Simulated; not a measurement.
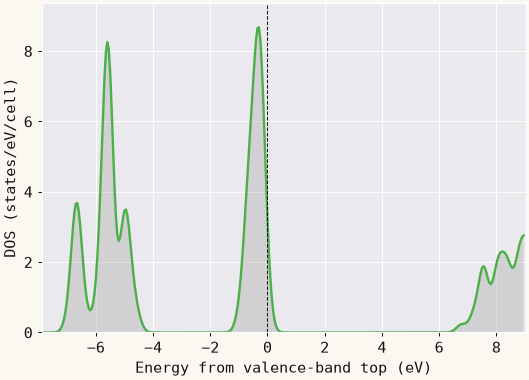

Density of states. Energies are counted from the top of the valence band. The curve is built from the levels of the k mesh with Gaussians 0.4 eV wide, which also blur the band edges.

Calculation on CsBH₄, space group I-4m2 (No. 119), 6 atoms in the cell, uniaxial (y) strain −4.2%.

DFT, HSE06, plane waves, PAW, no spin polarisation, 4×4×4 k mesh, 420 eV cutoff.

Question: Metal or insulator, going by the density of states?

Answer: There is a gap; over the k points computed it is 6.75 eV.

Question: How wide is the upper valence band?

Answer: The upper group of valence states starts about 1.0 eV under the valence-band top, with a gap beneath it; it holds about 6 electrons a cell.

Time and hardware: the HSE06 single point behind this (6 atoms in its input) took 59 s on 4 threads of Arm Neoverse N1, with a peak memory of 1.3 GiB. The host was shared, and the program was a development build.
